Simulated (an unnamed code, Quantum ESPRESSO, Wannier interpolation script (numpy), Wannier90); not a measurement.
# IrPt: intrinsic spin Hall effect, part 2 of 3

How well does IrPt turn a charge current into a spin current?

Quantum ESPRESSO and Wannier90; PBE, plane waves, spinors with spin–orbit coupling; Wannier interpolation.

So far. Step 2 (SCF on spinors): The run, held to time reversal, converged; its Fermi energy lies at 23.80 eV on this program's zero.

## (7) Check of the interpolation

Level of this step: PBE plane-wave DFT on spinors with spin-orbit coupling, PseudoDojo norm-conserving fully relativistic potentials; Wannier interpolation (Wannier90).

Before any sum the model is held against the path.

w.win reads:

```
(the same file with)
geninterp = true
```

Run with:

```bash
$ OMP_NUM_THREADS=1 postw90.x w > geninterp.out
```

The program printed:

```text
[excerpt: banners, tables of k-points and intermediate centres left out]
                                    SYSTEM
                                    ------
                              Lattice Vectors (Ang)
                    a_1     1.392425   0.803917   4.499697
                    a_2    -1.392425   0.803917   4.499697
                    a_3     0.000000  -1.607834   4.499697
                   Unit Cell Volume:      30.22160  (Ang^3)
                        Reciprocal-Space Vectors (Ang^-1)
                    b_1     2.256203   1.302619   0.465452
                    b_2    -2.256203   1.302619   0.465452
                    b_3     0.000000  -2.605238   0.465452
 *----------------------------------------------------------------------------*
 |   Site       Fractional Coordinate          Cartesian Coordinate (Ang)     |
 +----------------------------------------------------------------------------+
 | ir   1   0.00000   0.00000   0.00000   |    0.00000   0.00000   0.00000    |
 | pt   1   0.50000   0.50000   0.50000   |    0.00000   0.00000   6.74955    |
 *----------------------------------------------------------------------------*
 *-------------------------------- POSTW90 -----------------------------------*
 |  Number of Wannier Functions               :                36             |
 |  Number of electrons per state             :                 1             |
 |  Scissor shift applied to conduction bands :             0.000             |
 |  Number of valence bands                   :       not defined             |
 |  Fermi energy (eV)                         :             0.000             |
 |  Output verbosity (1=low, 5=high)          :                 1             |
 |  Timing Level (1=low, 5=high)              :                 1             |
[... cut ...]
 *----------------------------------------------------------------------------*
 *----------------------------------------------------------------------------*
 *------------------------Generic Band Interpolation--------------------------*
 |  Compute Properties at given k-points      :                 T             |
 |  Calculate band gradients                  :                 F             |
 |  Write data into a single file             :                 T             |
 *----------------------------------------------------------------------------*
 *---------------------------------- K-MESH ----------------------------------*
 +----------------------------------------------------------------------------+
 |                    Distance to Nearest-Neighbour Shells                    |
 |                    ------------------------------------                    |
 |          Shell             Distance (Ang^-1)          Multiplicity         |
 |          -----             -----------------          ------------         |
 +----------------------------------------------------------------------------+
 | The b-vectors are chosen automatically                                     |
 | The following shells are used:                       1,  2                 |
 +----------------------------------------------------------------------------+
 |                        Shell   # Nearest-Neighbours                        |
 |                        -----   --------------------                        |
 |                          1               2                                 |
 |                          2               6                                 |
 +----------------------------------------------------------------------------+
 | Completeness relation is fully satisfied [Eq. (B1), PRB 56, 12847 (1997)]  |
 +----------------------------------------------------------------------------+
 |                  b_k Vectors (Ang^-1) and Weights (Ang^2)                  |
 |                  ----------------------------------------                  |
 |            No.         b_k(x)      b_k(y)      b_k(z)        w_b           |
 |            ---        --------------------------------     --------        |
 +----------------------------------------------------------------------------+
 |                           b_k Directions (Ang^-1)                          |
 |                           -----------------------                          |
 |            No.           x           y           z                         |
 |            ---        --------------------------------                     |
 +----------------------------------------------------------------------------+
 Reading restart information from file w.chk :
 written on   at 23:05:34 ... done
 *---------------------------------------------------------------------------*
 |                      Generic Band Interpolation routines                  |
 *---------------------------------------------------------------------------*
 |                                All done.                                  |
 *---------------------------------------------------------------------------*
 *===========================================================================*
 *===========================================================================*
 All done: postw90 exiting
```

Hardware: 1 MPI rank of Arm Neoverse N1, shared host.

Wannier model against the run's bands. Electronic bands along the path, in eV, zero at the Fermi level; # counts the bands kept:

```
point    #17    #18    #19    #20    #21    #22    #23    #24
    Γ  -1.26  -1.26  -0.70  -0.70   0.19   0.19   0.79   0.79
    T  -2.02  -2.02  -1.44  -1.44  -0.96  -0.96  -0.41  -0.41
   H2  -0.16  -0.16   0.35   0.35   5.19   5.19   5.37   5.37
   H0  -0.16  -0.16   0.35   0.35   5.19   5.19   5.37   5.37
    L  -0.13  -0.13   1.06   1.06   2.84   2.84   3.72   3.72
    Γ  -1.26  -1.26  -0.70  -0.70   0.19   0.19   0.79   0.79
```

The same for DFT:

```
point    #17    #18    #19    #20    #21    #22    #23    #24
    Γ  -1.26  -1.26  -0.70  -0.70   0.19   0.19   0.79   0.79
    T  -2.02  -2.02  -1.44  -1.44  -0.96  -0.96  -0.41  -0.41
   H2  -0.16  -0.16   0.35   0.35   5.07   5.07   5.26   5.26
   H0  -0.16  -0.16   0.35   0.35   5.07   5.07   5.26   5.26
    L  -0.13  -0.13   1.06   1.06   2.84   2.84   3.62   3.62
    Γ  -1.26  -1.26  -0.70  -0.70   0.19   0.19   0.79   0.79
```

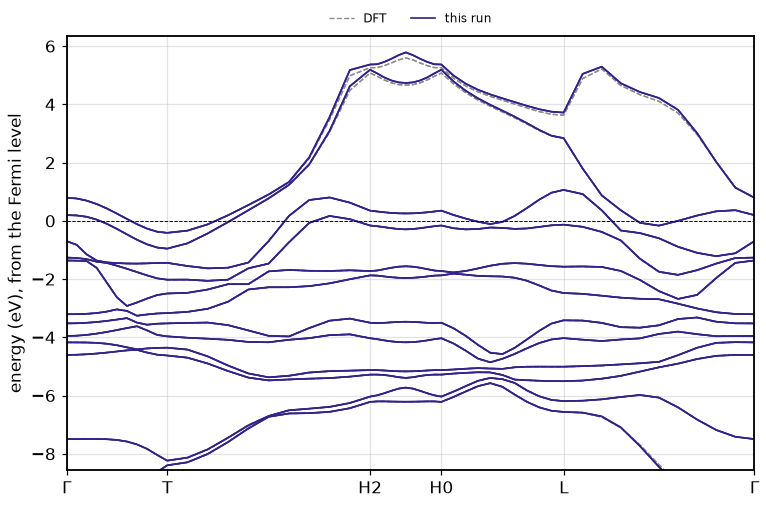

Electronic bands along the path; dashed: DFT.

This step gave:

```
miss along the path near the Fermi energy, r.m.s.  : 0.0018 eV
miss along the path near the Fermi energy, largest : 0.0125 eV
```

## (8) Sums over the zone

Now the model is summed over the zone. Several meshes show the convergence; the finer ones use the symmetry of the state to skip equivalent points.

A script takes Wannier90's subspace and gauge as they are, with no iterations of its own, and reads the exact spin matrices. Pairs of states closer than 0.02 eV are damped in the spin and orbital sums (the key broadening serves the optics alone). Meshes are rounded to multiples of the Wannier mesh, and the results are averaged over the point group, which imposes its zeros and equalities. 

berry.in reads:

```
seed = w
model = wannier90
reduce_mesh = true
fermi_energy = 23.80052
temperature = 300
threads = 2
electrons = 19
meshes = 18 18 18  36 36 36  54 54 54
outer_window = 13.17 65.35
frozen_window = 13.17 26.8
broadening = 0.05
```

Run with:

```bash
$ python berry.py berry.in
```

The program printed:

```text
Wannier interpolation of Berry-phase quantities

 bands 74, functions 36, k-points 216 (6 6 6), neighbours 8
 states in the outer window: 66 to 72; frozen: 20 to 24
 subspace: Omega_I = 29.5747 A^2 [...]; least singular value of the projections 1.10e-01; [...]; share on the trial orbitals 0.9917
 total spread 50.8438 A^2
   n      centre (A)                     spread (A^2)
   1    0.0000    0.0000    0.0000     1.9954
   2    0.0000    0.0000    0.0000     1.9954
   3    0.0000    0.0000    0.0000     2.2909
   4    0.0000    0.0000    0.0000     2.2909
   5    0.0000    0.0000    0.0000     2.1622
   6    0.0000    0.0000    0.0000     2.1622
[...]
sums are averaged over 24 operations of the point group (12 with time reversal)
 Fermi level of the model for 19 electrons at 300 K: 23.8127 eV (+12 meV from the typed one)
 model ready after 22 s

 anomalous Hall conductivity at the Fermi level (S/cm)
   mesh            T = 0: yz          zx          xy    |  T: yz          zx          xy       seconds   points summed
   18   18   18          0.0         0.0         0.0  |         0.0         0.0         0.0      17.7      5832
   36   36   36          0.0         0.0         0.0  |         0.0         0.0         0.0      20.6      6912
   54   54   54          0.0         0.0         0.0  |         0.0         0.0         0.0      54.2     18360
 mesh 18 18 18: spin Hall z:xy x:yz y:zx     778.7    1299.1    1047.8; orbital    2480.3    3140.4    3641.3; Nernst   0.000   0.000   0.000
 mesh 36 36 36: spin Hall z:xy x:yz y:zx     738.9    1242.7    1006.0; orbital    2492.0    3165.1    3620.2; Nernst   0.000   0.000   0.000
 mesh 54 54 54: spin Hall z:xy x:yz y:zx     742.9    1230.2     988.8; orbital    2495.8    3162.5    3639.6; Nernst   0.000   0.000   0.000
 largest part removed by the averaging on the shifted mesh 18 18 18 (noise of model and mesh): ahc 0, shc 39, ohc 69

 at the Fermi level, T = 300 K: states below 18.998, density of states 2.671 /eV a cell
[...]
plasma energies xx yy zz (eV):    7.130    7.130    7.327
[...]
spin Hall conductivity ((hbar/e) S/cm); rows current, columns field
   x       -17.1        0.0        0.0
             0.0       17.1     1230.2
             0.0     -988.8        0.0
   y         0.0       17.1    -1230.2
            17.1        0.0        0.0
           988.8        0.0        0.0
   z         0.0      742.9        0.0
          -742.9        0.0        0.0
             0.0        0.0        0.0
 orbital (atom-centred) Hall conductivity ((hbar/e) S/cm); rows current, columns field
   x       -25.9        0.0        0.0
             0.0       25.9     3162.5
             0.0    -3639.6        0.0
   y         0.0       25.9    -3162.5
            25.9        0.0        0.0
          3639.6        0.0        0.0
   z         0.0     2495.8        0.0
         -2495.8        0.0        0.0
             0.0        0.0        0.0
[...]
done after 114 s
```

Elapsed: 1.9 min, on 2 threads; peak memory 0.74 GiB; 3.6 min of CPU time.

The model follows the run's bands within 1.5 eV of the Fermi energy to 1.8 meV r.m.s. and 12 meV at worst, inside the 50 and 400 meV that were set as limits.

On the meshes from coarse to fine the spin Hall component z:xy at 300 K reads 779, 739 and 743 (hbar/e) S/cm. The last step changes it by under 1 %, so at the Fermi energy the sum has settled for this model.

T = 300 K, mesh [54, 54, 54]. Table of spin Hall conductivity by shift of the Fermi energy, zero at the neutral filling; values in (hbar/e) S/cm:

```
shift of the Fermi energy (eV)   z:xy   x:yz  y:zx
                          -1.4   -347   -368  -353
                          -1.2  -3.30   -318  -269
                          -1.0    137   -216  -128
                          -0.8    337   -126  15.3
                          -0.6    597  -20.3   117
                          -0.4    849    158   228
                          -0.2    686    624   560
                           0.0    743   1230   989
                           0.2   1114   1752  1337
                           0.4   1555   2106  1748
                           0.6   1754   2059  1848
                           0.8   1746   1866  1664
                           1.0   1625   1868  1531
                           1.2   1494   1694  1413
                           1.4   1272   1337  1221
```

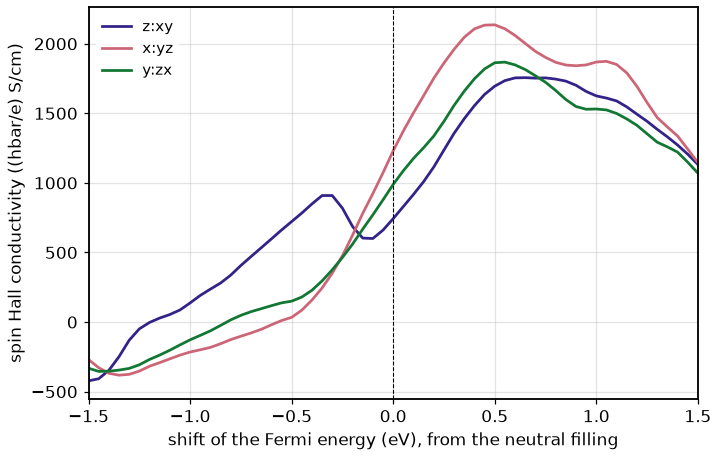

Spin Hall conductivity, plotted against shift of the Fermi energy.

The orbital current is built from atom-centred L of all projected shells; its size, and at times its sign, hang on that choice and on the model.

T = 300 K, mesh [54, 54, 54]. The orbital Hall conductivity by shift of the Fermi energy, zero at the neutral filling; values in (hbar/e) S/cm:

```
shift of the Fermi energy (eV)  z:xy   x:yz   y:zx
                         -1.50  5144   5076   5326
                         -1.25  5047   5320   5258
                         -1.00  4938   5368   5676
                         -0.75  4673   5329   5826
                         -0.50  4119   5150   5548
                         -0.25  2943   4576   4939
                          0.00  2496   3162   3640
                          0.25  1982   1552   1861
                          0.50  1057    131  -36.6
                          0.75   437   -877   -716
                          1.00  -214  -1162   -859
                          1.25  -810  -1216   -908
                          1.50  -949  -1235   -841
```

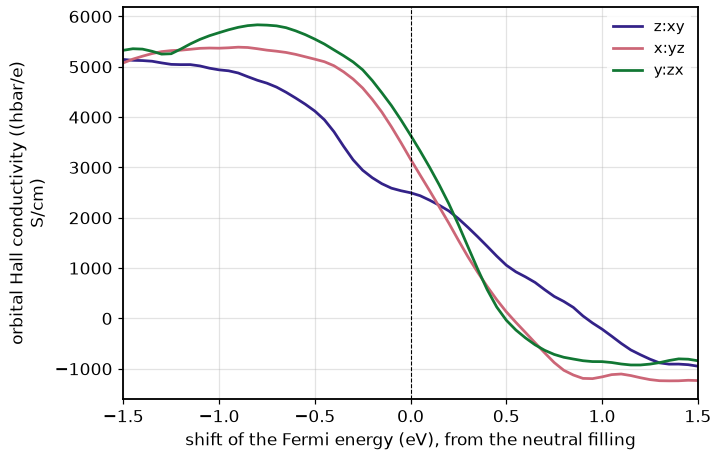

Orbital Hall conductivity against shift of the Fermi energy.

Lorentzian half width 0.05 eV; sound only where both levels lie in the frozen window. The interband conductivity by photon energy:

```
photon energy (eV)  Re xx = Re yy (S/cm)  Re zz (S/cm)
            0.0000                  1533          2325
            0.2500                  5548         11265
            0.5000                 12317         14176
            0.7500                 12224         10776
            1.0000                  8621          8023
            1.2500                  8600          7783
            1.5000                  8634          8294
            1.7500                  8453          8354
            2.0000                  7676          7171
            2.2500                  6455          6520
            2.5000                  6042          5962
            2.7500                  5883          5465
            3.0000                  5421          4818
            3.2500                  4815          4666
            3.5000                  5391          5507
            3.7500                  5761          4713
            4.0000                  5737          4946
            4.2500                  5001          5072
            4.5000                  4435          5277
            4.7500                  3992          3965
            5.0000                  3534          3150
            5.2500                  3282          3218
            5.5000                  3113          3149
            5.7500                  3000          3224
            6.0000                  2996          3082
```

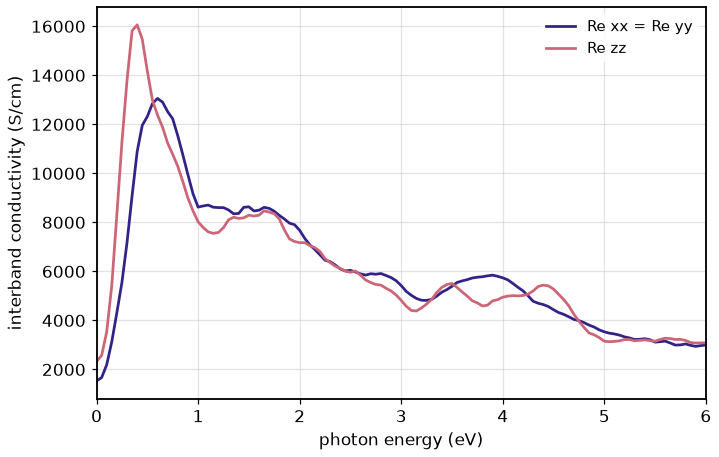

Interband conductivity, plotted against photon energy.

[end of part 2 of 3]

[Logs and program files are shortened in this print: banners, set-up blocks, solver, clock and traceback lines can be left out without a mark of their own.]

[Logs are printed without paths, hosts, clocks, repeated set-up lines and the standing remarks that a program may print on its own settings, such as how far it seeks lower states.]

[Hosts, paths, dates, database ids (printed as entryN), source tags and the programs' standing remarks are cut or masked in the printed files.]

[Where a cell is said to come from a database of computed structures, the database is the Materials Project.]

[Lattice constants of own cells that a recipe calls measured were typed without a cited source.]

[This study's Quantum ESPRESSO runs used version 7.5.]
